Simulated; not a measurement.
**The substitutional impurity N_O in Al2O3 (R-3c) at charge +1**

How does the lattice of Al2O3 (R-3c) respond to N_O at charge +1, and which states lie at the filling edge? The model is a cell of 80 host atoms with 1 O taken out and 1 N put in.

Program: an electronic-structure code. Level of theory: plane-wave PAW DFT, PBEsol; relaxation and single points of a defect supercell at fixed charge in a uniform background. Results are calculated unless marked as measured.

## 1. The structure

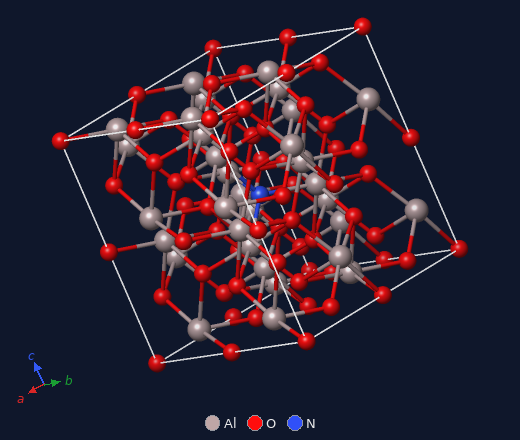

The cell as given, slightly off an axis (aluminium light grey, oxygen red, nitrogen blue). Bonds to atoms that aren't drawn are left out. Some periodic images of atoms are drawn too.

The cell holds 80 atoms: 32 Al, 47 O and 1 N. Cell: a = 10.278 Å, b = 10.278 Å, c = 10.278 Å, α = 55.3°, β = 55.3°, γ = 55.3°. It derives from Al2O3 (space group R-3c). Nearest the centre at fractional (0.625, 0.278, 0.472): N49 at 0.00 Å, Al2 at 1.86 Å, Al41 at 1.86 Å, Al53 at 1.97 Å, Al54 at 1.97 Å, O16 at 2.53 Å, O80 at 2.53 Å, O58 at 2.62 Å. The cell carries charge +1.

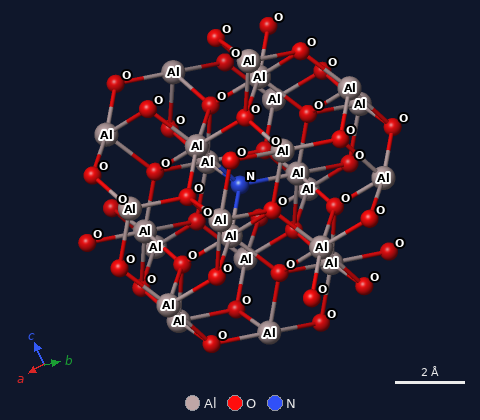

The atoms within 5 Å of the centre.

Screening for the image-charge correction: ε∞ = (3.29, 3.29, 3.26), ε0 = (9.66, 9.66, 11.75), from a response run on this crystal (DFPT, PBEsol) at that run's own cell.

The cell's shortest repeat is 9.5 Å.

## 2. Geometry, PBEsol

Each atom starts 0.05 Å or so off its site in a random direction: a symmetric start keeps its symmetry, and would miss off-centre moves and Jahn–Teller distortions. Forces are taken at one point at (¼, ¼, ¼). The cell holds 1 electron fewer than the neutral one, with a uniform background that keeps it neutral on the whole.

qp1.relax/input.yaml

```yaml
crystal:
  lattice:
    - [4.77330533, 2.75586912, 8.67524507]
    - [-4.77330533, 2.75586912, 8.67524507]
    - [0.0, -5.51173823, 8.67524507]
  atoms:
    - { symbol: Al, position: [0.3239766, 0.3239766, 0.3239766] }
    - { symbol: Al, position: [0.4260234, 0.4260234, 0.4260234] }
    - { symbol: Al, position: [0.0739766, 0.0739766, 0.0739766] }
    - { symbol: Al, position: [0.1760234, 0.1760234, 0.1760234] }
    - { symbol: O, position: [0.22208415, 0.02791585, 0.375] }
    - { symbol: O, position: [0.47208415, 0.125, 0.27791585] }
    - { symbol: O, position: [0.02791585, 0.375, 0.22208415] }
    - { symbol: O, position: [0.375, 0.22208415, 0.02791585] }
    - { symbol: O, position: [0.125, 0.27791585, 0.47208415] }
    - { symbol: O, position: [0.27791585, 0.47208415, 0.125] }
    - { symbol: Al, position: [0.3239766, 0.3239766, 0.8239766] }
    - { symbol: Al, position: [0.4260234, 0.4260234, 0.9260234] }
    - { symbol: Al, position: [0.0739766, 0.0739766, 0.5739766] }
    - { symbol: Al, position: [0.1760234, 0.1760234, 0.6760234] }
    - { symbol: O, position: [0.22208415, 0.02791585, 0.875] }
    - { symbol: O, position: [0.47208415, 0.125, 0.77791585] }
    - { symbol: O, position: [0.02791585, 0.375, 0.72208415] }
    - { symbol: O, position: [0.375, 0.22208415, 0.52791585] }
    - { symbol: O, position: [0.125, 0.27791585, 0.97208415] }
    - { symbol: O, position: [0.27791585, 0.47208415, 0.625] }
    - { symbol: Al, position: [0.3239766, 0.8239766, 0.3239766] }
    - { symbol: Al, position: [0.4260234, 0.9260234, 0.4260234] }
    - { symbol: Al, position: [0.0739766, 0.5739766, 0.0739766] }
    - { symbol: Al, position: [0.1760234, 0.6760234, 0.1760234] }
    - { symbol: O, position: [0.22208415, 0.52791585, 0.375] }
    - { symbol: O, position: [0.47208415, 0.625, 0.27791585] }
    - { symbol: O, position: [0.02791585, 0.875, 0.22208415] }
    - { symbol: O, position: [0.375, 0.72208415, 0.02791585] }
    - { symbol: O, position: [0.125, 0.77791585, 0.47208415] }
    - { symbol: O, position: [0.27791585, 0.97208415, 0.125] }
    - { symbol: Al, position: [0.3239766, 0.8239766, 0.8239766] }
    - { symbol: Al, position: [0.4260234, 0.9260234, 0.9260234] }
    - { symbol: Al, position: [0.0739766, 0.5739766, 0.5739766] }
    - { symbol: Al, position: [0.1760234, 0.6760234, 0.6760234] }
    - { symbol: O, position: [0.22208415, 0.52791585, 0.875] }
    - { symbol: O, position: [0.47208415, 0.625, 0.77791585] }
    - { symbol: O, position: [0.02791585, 0.875, 0.72208415] }
    - { symbol: O, position: [0.375, 0.72208415, 0.52791585] }
    - { symbol: O, position: [0.125, 0.77791585, 0.97208415] }
    - { symbol: O, position: [0.27791585, 0.97208415, 0.625] }
    - { symbol: Al, position: [0.8239766, 0.3239766, 0.3239766] }
    - { symbol: Al, position: [0.9260234, 0.4260234, 0.4260234] }
    - { symbol: Al, position: [0.5739766, 0.0739766, 0.0739766] }
    - { symbol: Al, position: [0.6760234, 0.1760234, 0.1760234] }
    - { symbol: O, position: [0.72208415, 0.02791585, 0.375] }
    - { symbol: O, position: [0.97208415, 0.125, 0.27791585] }
    - { symbol: O, position: [0.52791585, 0.375, 0.22208415] }
    - { symbol: O, position: [0.875, 0.22208415, 0.02791585] }
    - { symbol: "N", position: [0.625, 0.27791585, 0.47208415] }
    - { symbol: O, position: [0.77791585, 0.47208415, 0.125] }
    - { symbol: Al, position: [0.8239766, 0.3239766, 0.8239766] }
    - { symbol: Al, position: [0.9260234, 0.4260234, 0.9260234] }
    - { symbol: Al, position: [0.5739766, 0.0739766, 0.5739766] }
    - { symbol: Al, position: [0.6760234, 0.1760234, 0.6760234] }
    - { symbol: O, position: [0.72208415, 0.02791585, 0.875] }
    - { symbol: O, position: [0.97208415, 0.125, 0.77791585] }
    - { symbol: O, position: [0.52791585, 0.375, 0.72208415] }
    - { symbol: O, position: [0.875, 0.22208415, 0.52791585] }
    - { symbol: O, position: [0.625, 0.27791585, 0.97208415] }
    - { symbol: O, position: [0.77791585, 0.47208415, 0.625] }
    - { symbol: Al, position: [0.8239766, 0.8239766, 0.3239766] }
    - { symbol: Al, position: [0.9260234, 0.9260234, 0.4260234] }
    - { symbol: Al, position: [0.5739766, 0.5739766, 0.0739766] }
    - { symbol: Al, position: [0.6760234, 0.6760234, 0.1760234] }
    - { symbol: O, position: [0.72208415, 0.52791585, 0.375] }
    - { symbol: O, position: [0.97208415, 0.625, 0.27791585] }
    - { symbol: O, position: [0.52791585, 0.875, 0.22208415] }
    - { symbol: O, position: [0.875, 0.72208415, 0.02791585] }
    - { symbol: O, position: [0.625, 0.77791585, 0.47208415] }
    - { symbol: O, position: [0.77791585, 0.97208415, 0.125] }
    - { symbol: Al, position: [0.8239766, 0.8239766, 0.8239766] }
    - { symbol: Al, position: [0.9260234, 0.9260234, 0.9260234] }
    - { symbol: Al, position: [0.5739766, 0.5739766, 0.5739766] }
    - { symbol: Al, position: [0.6760234, 0.6760234, 0.6760234] }
    - { symbol: O, position: [0.72208415, 0.52791585, 0.875] }
    - { symbol: O, position: [0.97208415, 0.625, 0.77791585] }
    - { symbol: O, position: [0.52791585, 0.875, 0.72208415] }
    - { symbol: O, position: [0.875, 0.72208415, 0.52791585] }
    - { symbol: O, position: [0.625, 0.77791585, 0.97208415] }
    - { symbol: O, position: [0.77791585, 0.97208415, 0.625] }
  host:
    repeats: [2, 2, 2]
    atoms:
      - { symbol: Al, position: [0.6479532, 0.6479532, 0.6479532] }
      - { symbol: Al, position: [0.8520468, 0.8520468, 0.8520468] }
      # ... 8 more atoms of the perfect host
total_charge: 1
basis:
  ecutwfc: 420
  xc_grid: 2
hamiltonian:
  xc: pbesol
  pseudopotentials: { kind: paw, paw: { folder: soft_1 }, xc_functional: pbe }
kpoints:
  mp_grid: { grid: [1, 1, 1], shift: [0.25, 0.25, 0.25] }
scf:
  occupations: { method: fixed }
  max_iter: 100
output:
  forces: true
  charged_corrections:
    epsilon: [3.29, 3.29, 3.26]
    static_epsilon: [9.66, 9.66, 11.75]
    defect_position: [0.625, 0.277916, 0.472084]
relax:
  f_tol: 0.02
  max_steps: 80
  random_displacement: { amplitude: 0.05, seed: 6538 }
checkpoint:
  write: "../qp1.relax.run"
  compress: false
  write_wavefunctions: true
  write_every: 100000
```

Run with:

```
$ dft run input.yaml --threads 4 --pin off --max-ram 7536MiB --backend cpu --events-out ev --progress --plain --runs-dir out
```

Numbers of over 12 decimals in the logs are rounded to 6 here.

Output:

```text
[... repeated set-up lines and file paths are left out, and long positions are rounded to six places ...]
Engine: dft, x86_64-unknown-linux-gnu
Pseudopotentials: kind: paw
Pseudopotential: Al, paw, valence charge 3, recommended cutoff 420 eV (normal), soft_1/Al.paw
Pseudopotential: O, paw, valence charge 6, recommended cutoff 420 eV (normal), soft_1/O.paw
Pseudopotential: N, paw, valence charge 5, recommended cutoff 420 eV (normal), soft_1/N.paw
Functional definition: PBEsol
  exchange = pbesol_x
  correlation = pbesol_c
Crystal: 80 atoms, lattice volume = 684.717 Å³
Basis set: ecut = 420 eV, 13355 PW (Γ), exchange–correlation on 144×144×144 points (8 copies of the dense FFT grid, shifted against one another)
Bands: 271, of which v1, the nominal top of the filled ones, is band 191 counted from 1 (190 counted from 0)
Symmetry: 1 space group operations
k-points: 1
Non-local potential: Al, projectors of the file, l = 0: 2, l = 1: 2, l = 2: 1
Non-local potential: O, projectors of the file, l = 0: 2, l = 1: 2, l = 2: 1
Non-local potential: N, projectors of the file, l = 0: 2, l = 1: 2, l = 2: 1
PAW form: soft (Blöchl's): semilocal exchange-correlation on the pseudo side does not see the compensation charge
PAW frozen core: Al, regenerated for the run's functional, and the local potential with it (the file was generated under x = pbe(κ = 0.804, μ = 0.219515), c = pbe(β = 0.066725))
PAW frozen core: O, regenerated for the run's functional, and the local potential with it (the file was generated under x = pbe(κ = 0.804, μ = 0.219515), c = pbe(β = 0.066725))
PAW frozen core: N, regenerated for the run's functional, and the local potential with it (the file was generated under x = pbe(κ = 0.804, μ = 0.219515), c = pbe(β = 0.066725))
PAW one-centre angular grid: Al, 110 points (default); XC on 64 Gauss nodes
PAW one-centre angular grid: O, 110 points (default); XC on 64 Gauss nodes
PAW one-centre angular grid: N, 110 points (default); XC on 64 Gauss nodes
Initial density: superposition of atomic densities (chi_scale 0.1, normalization cell, long waves kept (reshape's long-wave potential 0.16 eV rms))
Initial wavefunctions: pseudopotential atomic-orbital guess
Functional: x = pbesol(κ = 0.804, μ = 0.123457), c = pbesol(β = 0.046)
SCF iter   1: F=—  HF=-43680.150175 eV  |F-HF|=—  |Δ(HF+E_count)|=         —  Δρ=1.23e-1  dr2=1.07e2  ethr=3.10e-3  ⟨swp⟩=4.0  Hψ=811  notcnv=0  defer=78
preconditioner: auto → Resta (q_TF=auto, 2.475 Å⁻¹)  ε∞=3.3  [insulator: Δε(μ)=0.026 eV  Ē_g=18.231 eV  n_scr=174 (ndim 8)  ℏωp=27.7 eV  f_vac=0.000  ε∞_Penn≈3.3]
SCF iter   2: F=—  HF=-43654.828816 eV  |F-HF|=—  |Δ(HF+E_count)|=    2.53e1  Δρ=5.43e-2  dr2=1.73e1  ethr=3.10e-3  ⟨swp⟩=4.0  Hψ=480  notcnv=0  defer=78
SCF iter   3: F=—  HF=-43652.622455 eV  |F-HF|=—  |Δ(HF+E_count)|=    2.21e0  Δρ=3.90e-2  dr2=1.28e1  ethr=3.10e-3  ⟨swp⟩=2.0  Hψ=425  notcnv=0  defer=78
SCF iter   4: F=—  HF=-43651.572958 eV  |F-HF|=—  |Δ(HF+E_count)|=    1.05e0  Δρ=2.50e-2  dr2=4.56e0  ethr=3.10e-3  ⟨swp⟩=3.0  Hψ=426  notcnv=0  defer=78
SCF iter   5: F=—  HF=-43651.092669 eV  |F-HF|=—  |Δ(HF+E_count)|=   4.80e-1  Δρ=2.33e-2  dr2=2.11e0  ethr=1.19e-3  ⟨swp⟩=2.0  Hψ=282  notcnv=0  defer=78
SCF iter   6: F=—  HF=-43650.996729 eV  |F-HF|=—  |Δ(HF+E_count)|=   9.59e-2  Δρ=1.23e-2  dr2=9.22e-1  ethr=5.53e-4  ⟨swp⟩=2.0  Hψ=197  notcnv=0  defer=78
SCF iter   7: F=—  HF=-43651.024602 eV  |F-HF|=—  |Δ(HF+E_count)|=   2.79e-2  Δρ=1.64e-2  dr2=1.19e0  ethr=2.41e-4  ⟨swp⟩=2.0  Hψ=198  notcnv=0  defer=78
SCF iter   8: F=—  HF=-43650.976816 eV  |F-HF|=—  |Δ(HF+E_count)|=   4.78e-2  Δρ=1.42e-2  dr2=8.94e-1  ethr=2.41e-4  ⟨swp⟩=1.0  Hψ=196  notcnv=0  defer=77
SCF iter   9: F=—  HF=-43650.958528 eV  |F-HF|=—  |Δ(HF+E_count)|=   1.83e-2  Δρ=1.21e-2  dr2=6.47e-1  ethr=2.34e-4  ⟨swp⟩=2.0  Hψ=280  notcnv=0  defer=77
SCF iter  10: F=—  HF=-43650.948970 eV  |F-HF|=—  |Δ(HF+E_count)|=   9.56e-3  Δρ=7.47e-3  dr2=2.16e-1  ethr=1.69e-4  ⟨swp⟩=1.0  Hψ=196  notcnv=0  defer=75
SCF iter  11: F=—  HF=-43650.945912 eV  |F-HF|=—  |Δ(HF+E_count)|=   3.06e-3  Δρ=7.49e-3  dr2=2.69e-1  ethr=5.66e-5  ⟨swp⟩=1.0  Hψ=196  notcnv=0  defer=77
SCF iter  12: F=—  HF=-43650.944172 eV  |F-HF|=—  |Δ(HF+E_count)|=   1.74e-3  Δρ=7.42e-3  dr2=2.49e-1  ethr=5.66e-5  ⟨swp⟩=2.0  Hψ=197  notcnv=0  defer=76
SCF iter  13: F=—  HF=-43650.940816 eV  |F-HF|=—  |Δ(HF+E_count)|=   3.36e-3  Δρ=3.14e-3  dr2=4.65e-2  ethr=5.66e-5  ⟨swp⟩=1.0  Hψ=196  notcnv=0  defer=75
SCF iter  14: F=—  HF=-43650.941926 eV  |F-HF|=—  |Δ(HF+E_count)|=   1.11e-3  Δρ=5.77e-3  dr2=1.71e-1  ethr=1.22e-5  ⟨swp⟩=2.0  Hψ=197  notcnv=0  defer=77  recentre
SCF iter  15: F=—  HF=-43650.940301 eV  |F-HF|=—  |Δ(HF+E_count)|=   1.63e-3  Δρ=1.17e-3  dr2=6.89e-3  ethr=1.22e-5  ⟨swp⟩=1.0  Hψ=196  notcnv=0  defer=76
SCF iter  16: F=—  HF=-43650.940712 eV  |F-HF|=—  |Δ(HF+E_count)|=   4.11e-4  Δρ=5.88e-4  dr2=1.71e-3  ethr=1.80e-6  ⟨swp⟩=1.0  Hψ=271  notcnv=0  defer=76
SCF iter  17: F=—  HF=-43650.940686 eV  |F-HF|=—  |Δ(HF+E_count)|=   2.64e-5  Δρ=7.17e-5  dr2=1.85e-5  ethr=4.48e-7  ⟨swp⟩=1.0  Hψ=196  notcnv=0  defer=76
SCF iter  18: F=-43650.940682 eV  HF=-43650.940685 eV  |F-HF|=3.31e-6  |Δ(HF+E_count)|=   8.21e-7  Δρ=2.87e-5  dr2=4.36e-6  ethr=2.62e-9  ⟨swp⟩=3.0  Hψ=610  notcnv=0
[...]
relax step  10: F+E_penalty+E_count = -43653.19196009 eV  Δ(F+E_penalty+E_count) = -4.512e-3 eV  max|allowed force component| = 1.138e-1 eV/Å  Δτ_max = 0.0438 Å  (9 SCF iters, accepted)
relax step  11: F+E_penalty+E_count = -43653.20188062 eV  Δ(F+E_penalty+E_count) = -9.921e-3 eV  max|allowed force component| = 1.896e-1 eV/Å  Δτ_max = 0.0405 Å  (7 SCF iters, dr2 threshold 4.86e-6 eV, accepted)
relax step  12: F+E_penalty+E_count = -43653.23905216 eV  Δ(F+E_penalty+E_count) = -3.717e-2 eV  max|allowed force component| = 3.704e-1 eV/Å  Δτ_max = 0.0772 Å  (6 SCF iters, dr2 threshold 3.60e-5 eV, accepted)
relax step  13: F+E_penalty+E_count = -43653.38023641 eV  Δ(F+E_penalty+E_count) = -1.412e-1 eV  max|allowed force component| = 6.567e-1 eV/Å  Δτ_max = 0.1369 Å  (6 SCF iters, dr2 threshold 1.00e-4 eV, accepted)
relax step  14: F+E_penalty+E_count = -43653.52162460 eV  Δ(F+E_penalty+E_count) = -1.414e-1 eV  max|allowed force component| = 5.523e-1 eV/Å  Δτ_max = 0.0868 Å  (5 SCF iters, dr2 threshold 1.00e-4 eV, accepted)
relax step  15: F+E_penalty+E_count = -43653.38084595 eV  Δ(F+E_penalty+E_count) = +1.408e-1 eV  max|allowed force component| = 2.376e0 eV/Å  Δτ_max = 0.1948 Å  (6 SCF iters, dr2 threshold 1.00e-4 eV, rejected (line search))
relax step  16: F+E_penalty+E_count = -43653.50621923 eV  Δ(F+E_penalty+E_count) = +1.541e-2 eV  max|allowed force component| = 6.517e-1 eV/Å  Δτ_max = 0.0974 Å  (8 SCF iters, rejected (line search))
relax step  17: F+E_penalty+E_count = -43653.58993076 eV  Δ(F+E_penalty+E_count) = -6.831e-2 eV  max|allowed force component| = 3.208e-1 eV/Å  Δτ_max = 0.0474 Å  (8 SCF iters, accepted)
relax step  18: F+E_penalty+E_count = -43653.59489085 eV  Δ(F+E_penalty+E_count) = -4.960e-3 eV  max|allowed force component| = 2.148e-1 eV/Å  Δτ_max = 0.0695 Å  (5 SCF iters, dr2 threshold 3.47e-5 eV, accepted)
relax step  19: F+E_penalty+E_count = -43653.60781462 eV  Δ(F+E_penalty+E_count) = -1.292e-2 eV  max|allowed force component| = 4.310e-2 eV/Å  Δτ_max = 0.0281 Å  (5 SCF iters, dr2 threshold 1.56e-5 eV, accepted)
[...]
relax step  20: F+E_penalty+E_count = -43653.60858944 eV  Δ(F+E_penalty+E_count) = -7.748e-4 eV  max|allowed force component| = 1.049e-2 eV/Å  Δτ_max = 0.0036 Å  (6 SCF iters, accepted)
NSCF: frozen V_eff on 1 k-points
the band table was solved once a step of the walk had ended and its energy, with any forces and stress, was formed, with the checks that follow a solve (1399 applications of the Hamiltonian). They found nothing against the state; [...]
SCF converged after 6 iterations
Free energy (F): -43653.608589 eV
Harris-Foulkes:  -43653.608589 eV  (|F-HF|=3.88e-9)
Internal energy: -43653.608589 eV  (E = F + TS)
E sigma→0 (E₀):  -43653.608589 eV
Fermi energy:    8.006484 eV
--- Per-component energies (eV) ---
  E_band       = 451.458226
  E_kinetic    = 9035.064983
  E_local      = -15632.776075  (includes V_loc(G=0)·N_el)
  E_nonlocal   = 2808.791159
  E_hartree    = 5912.416118
  E_xc         = -4657.462623
  E_vxc        = -5384.561232  (∫ρ·V_xc dr)
  E_paw        = -22142.956685  (= ΣΔE_a)
  E_vpaw       = -2199.930889  (= ΣTr[D̂ρ^β])
  E_aug_tail   = 0.037953  (compensation charges beyond the density's cutoff)
  E_ewald      = -18979.022500
  E_core_change = 2.299081  (= ΣΔE_core)
  E_smearing   = -0.000000  (= −TS)
  E_closure    = -0.000000  (closes the sum)
  E_deformation_potential = 18.574425  (in the stress; not in F)
  Σ components = -43653.608589   (vs F -43653.608589, Δ=0.00e0)
--- Forces (eV/Å), atoms counted from 1 ---
  atom   1  Al     0.00005789    -0.00167943     0.00251608
  atom   2  Al     0.00123194     0.00078860    -0.00271012
  [... 13 atoms left out ...]
  atom  16  O      0.00204171    -0.00605725    -0.00157593
  [... 1 atom left out ...]
  atom  18  O      0.00034135    -0.00008173     0.00000110
  [... 22 atoms left out ...]
  atom  41  Al     0.00317017     0.01048922     0.00352662
  [... 3 atoms left out ...]
  atom  45  O     -0.00307545    -0.00007135     0.00254686
  [... 3 atoms left out ...]
  atom  49  N     -0.00489431     0.00132652    -0.00586593
  [... 3 atoms left out ...]
  atom  53  Al    -0.00296114    -0.00435948     0.00204905
  atom  54  Al    -0.00409119    -0.00246418    -0.00238704
  [... 3 atoms left out ...]
  atom  58  O      0.00062712     0.00002057    -0.00078614
  [... 21 atoms left out ...]
  atom  80  O     -0.00024702     0.00112107     0.00043904
  max |Σ_I F_I| component: 4.33e-5 eV/Å
--- Charged-cell corrections in eV (Makov–Payne, q = +1.000 e, ε = [9.660, 9.660, 11.750]) ---
  F (periodic)     = -43653.608589  (uncorrected; the corrections below are reported, never added to it)
  E_corr1          = +0.228800  (monopole, q²α_M/2ε̄L, of the cell on which ε is isotropic)
  F Makov-Payne    = -43653.379790  (F + E_corr1; no measured alignment; for a localised charge, not one spread in a band: unchecked)
  no potential alignment in this run, which stands beside a crystal: run the host's input off dft write-host-input, and read the two finished runs by dft place-levels (neither reads a slab, a wire or a sheet, whose cell leaves a vacuum)
--- Band table (eV) ---
  k-point 0: bands = ["-11.7610", "-11.3304", "-10.9264", "-10.6043", [... 263 left out ...] "20.4502", "20.4935", "20.5387", "20.6096"]
--- Relaxed structure (20 steps of the walk, 18 accepted, 0 SCFs on fresh bases) ---
  F+E_penalty+E_count = -43653.60858944 eV   max|allowed force component| = 1.049e-2 eV/Å
  atoms:
    - { symbol: Al, position: [0.322921, 0.322713, 0.330499] }
    - { symbol: Al, position: [0.415844, 0.435975, 0.426730] }
    [... 13 atoms left out ...]
    - { symbol: O, position: [0.470725, 0.114967, 0.785807] }
    [... 1 atom left out ...]
    - { symbol: O, position: [0.372040, 0.222337, 0.532041] }
    [... 22 atoms left out ...]
    - { symbol: Al, position: [0.827154, 0.330972, 0.323486] }
    [... 3 atoms left out ...]
    - { symbol: O, position: [0.716631, 0.035636, 0.381735] }
    [... 3 atoms left out ...]
    - { symbol: N, position: [0.606982, 0.307458, 0.494647] }
    [... 3 atoms left out ...]
    - { symbol: Al, position: [0.564218, 0.071425, 0.586316] }
    - { symbol: Al, position: [0.700613, 0.150220, 0.675682] }
    [... 3 atoms left out ...]
    - { symbol: O, position: [0.883482, 0.219073, 0.526829] }
    [... 21 atoms left out ...]
    - { symbol: O, position: [0.779367, 0.965031, 0.629183] }
```

The job ended after 2.1 min (4 threads of Intel Xeon Platinum 8223CL at 3.00GHz (Skylake/Cascade Lake), shared host; peak memory 1.4 GiB).

[end of part 1 of 2]

[Logs are printed without paths, hosts, clocks, repeated set-up lines and the standing remarks that a program may print on its own settings, such as how far it seeks lower states.]

[Hosts, paths, dates, database ids (printed as entryN), source tags and the programs' standing remarks are cut or masked in the printed files.]

[A defect's name tells the site on which it was built; relaxed atoms can leave that site.]

[For some hosts the program warned that the k-mesh of the response run may be too coarse for force constants and the static dielectric constant; such warnings are not shown here.]
